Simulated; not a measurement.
**Hf: 5 runs along one coordinate**

System: Hf (1 atom in the cell).
Method: Kohn-Sham DFT of a periodic cell, PBEsol, all-electron LAPW, scalar-relativistic, no spin polarisation.

The 5 runs differ only in the geometry, by a strain of the cell at fixed fractional positions. Against run 3, the strain is εzz = η. The structure derives from an entry of the Crystallography Open Database.

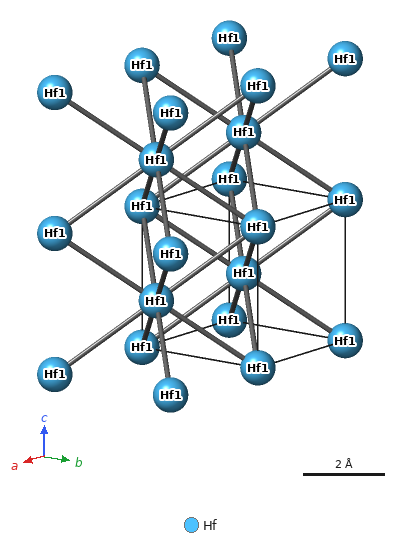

Figure 1. The structure of run 3 (ball-and-stick view of the cell 2 times as large as that of the calculation, set on its symmetry axes, repeated 2 × 1 × 2, seen at an oblique angle; atoms are numbered from 1 in the order of the input).

**Input of run 3**
```yaml
crystal:
  lattice:
    - [-1.805, 1.805, 1.805]
    - [1.805, -1.805, 1.805]
    - [1.805, 1.805, -1.805]
  atoms:
    - { symbol: Hf, position: [0.0, 0.0, 0.0] }
kpoints:
  mp_grid: { grid: [10, 10, 10] }
scf:
  occupations: { method: fermi_dirac, width: 0.05 }
hamiltonian:
  xc: pbesol
  pseudopotentials: { kind: all_electron, lapw: { basis_error: 0.001 } }
output:
  forces: true
  stress: true
  eigenvalues: true
```

Command:
```bash
dft run input.yaml --threads 1 --pin off --max-ram 3072MiB --backend cpu --events-out ev --progress --plain --runs-dir out
```

Run 4 differs from it as follows:
```diff
-    - [-1.805, 1.805, 1.805]
-    - [1.805, -1.805, 1.805]
-    - [1.805, 1.805, -1.805]
+    - [-1.805, 1.805, 1.8411]
+    - [1.805, -1.805, 1.8411]
+    - [1.805, 1.805, -1.8411]
```

**Results, with one run withheld**

```tsv
run	strain parameter η (%)	free energy per atom, from the lowest run given (meV)	pressure (GPa)
1	−4.0000	0.00	−5.58
2	−2.0000	21.90	−7.40
3	0.0000	47.02	−9.00
4	2.0000	?	?
5	4.0000	104.30	−11.64
```

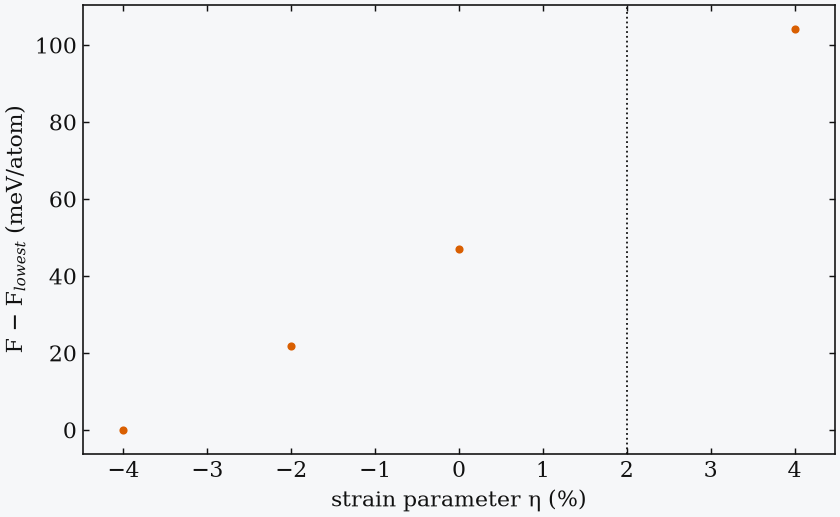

Figure 2. Free energy per atom of the runs given; the dotted line marks run 4.

What should run 4 give?

A quadratic polynomial in the coordinate, fitted to the 4 runs given, misses them by at most 0.19 meV per atom. With x = η + 0.5000, it reads F = 40.434 + 12.721 x + 0.32807 x² (meV per atom). At run 4 it gives 74.29 meV per atom, and the run itself gives 74.56. The fit has no minimum inside this range.

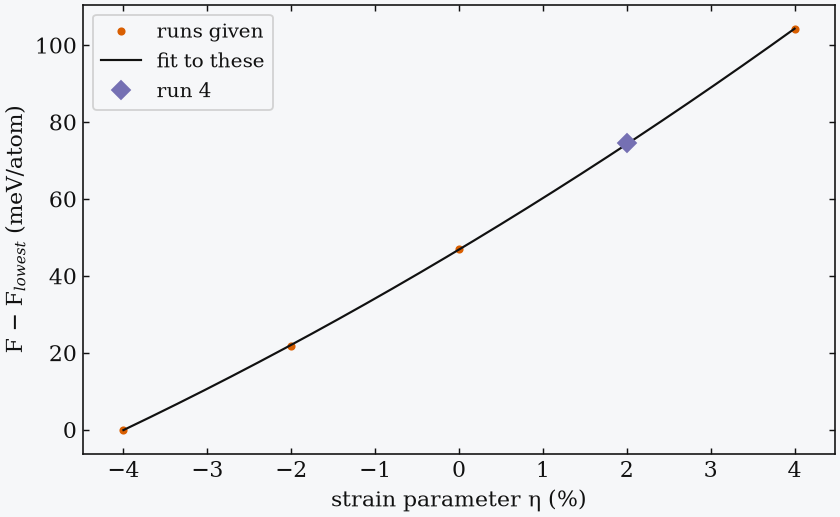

Figure 3. The fit and the withheld run.

**Output, shortened to warnings, some set-up lines, iterations and results (run 4)**
```
Basis set: ecut = 209.58349244438435 eV, 177 PW (Γ), exchange–correlation at level 2
Symmetry: 16 space group operations
k-points: 102 of 1000
Initial density: superposition of atomic densities (chi_scale 0.1, normalization cell)
[...]
SCF iter   1: F=—  HF=-410126.805296 eV  |F-HF|=—  |Δ(HF+E_count)|=         —  Δρ=2.02e-2  dr2=9.00e-2  ethr=2.49e-4  ⟨swp⟩=2.7  Hψ=14199  notcnv=0
SCF iter   2: F=—  HF=-410126.700692 eV  |F-HF|=—  |Δ(HF+E_count)|=   1.05e-1  Δρ=1.09e-2  dr2=3.03e-2  ethr=2.49e-4  ⟨swp⟩=2.0  Hψ=7140  notcnv=0
SCF iter   3: F=—  HF=-410126.687633 eV  |F-HF|=—  |Δ(HF+E_count)|=   1.31e-2  Δρ=7.76e-3  dr2=1.69e-2  ethr=8.43e-5  ⟨swp⟩=2.0  Hψ=6771  notcnv=0
SCF iter   4: F=—  HF=-410126.679493 eV  |F-HF|=—  |Δ(HF+E_count)|=   8.14e-3  Δρ=4.50e-3  dr2=6.53e-3  ethr=4.70e-5  ⟨swp⟩=2.0  Hψ=6606  notcnv=0
SCF iter   5: F=—  HF=-410126.679884 eV  |F-HF|=—  |Δ(HF+E_count)|=   3.91e-4  Δρ=1.20e-3  dr2=4.99e-4  ethr=1.39e-6  ⟨swp⟩=2.0  Hψ=11170  notcnv=0
SCF iter   6: F=—  HF=-410126.679927 eV  |F-HF|=—  |Δ(HF+E_count)|=   4.28e-5  Δρ=3.30e-4  dr2=2.11e-5  ethr=1.39e-6  ⟨swp⟩=2.0  Hψ=6771  notcnv=0
SCF iter   7: F=—  HF=-410126.679926 eV  |F-HF|=—  |Δ(HF+E_count)|=   5.03e-7  Δρ=6.25e-5  dr2=7.70e-7  ethr=5.86e-8  ⟨swp⟩=2.0  Hψ=6771  notcnv=0
SCF iter   8: F=-410126.679926 eV  HF=-410126.679926 eV  |F-HF|=3.55e-9  |Δ(HF+E_count)|=   5.10e-8  Δρ=9.94e-6  dr2=1.40e-8  ethr=2.14e-9  ⟨swp⟩=2.0  Hψ=6771  notcnv=0
SCF 1 converged in 8 iterations: F = -410126.679926 eV  dr2 = 1.40e-8
SCF converged after 8 iterations
Free energy (F): -410126.679926 eV
Harris-Foulkes:  -410126.679926 eV  (|F-HF|=3.55e-9)
Internal energy: -410126.663767 eV  (E = F + TS)
E sigma→0 (E₀):  -410126.671847 eV
Entropy (-TS):   -0.016159 eV (-16.159 meV/atom)
Fermi energy:    18.235348 eV
--- Per-component energies (eV) ---
  E_band       = -1828.889528
  E_kinetic    = 456297.328107
  E_xc         = -8289.608789
  E_electrostatic = -858134.383086  (all electrons and nuclei)
  E_smearing   = -0.016159  (= −TS)
  E_closure    = 0.000000  (closes the sum)
  E_atoms      = -410119.037880  (free atoms, spherical and without spin; not in F)
  Σ components = -410126.679926   (vs F -410126.679926, Δ=0.00e0)
  Basis errors (estimates in eV, not in F): energy 2.3e-4 per atom: plane waves 2.2e-4 (1.2e-4 summed), levels above the bands 1.8e-61, relativity 3.4e-8, radial functions 7.8e-6, core shells 1.5e-7; eigenvalues (radial functions only) 8.4e-7; not estimated: angular momenta, meshes, grids; target …
--- Forces (eV/Å), atoms counted from 1 ---
  atom   1  Hf    -0.00000000     0.00000000     0.00000000
  max |Σ_I F_I| component: 6.16e-33 eV/Å
--- Stress (GPa, compression-positive) ---
      -10.746429       0.000000       0.000000
        0.000000     -10.746429       0.000000
        0.000000       0.000000      -9.744162
  P = ⅓ Tr σ = -10.4123 GPa (-104.123 kbar)
```

Notes: Spin–orbit coupling is left out, which matters for Hf.

Time and hardware: 5 timed runs behind this (PBEsol single point) took 4.5 to 10 s of wall time each (median 9.2 s), on one thread of Arm Neoverse V2. The hosts were shared, and the program was a development build.
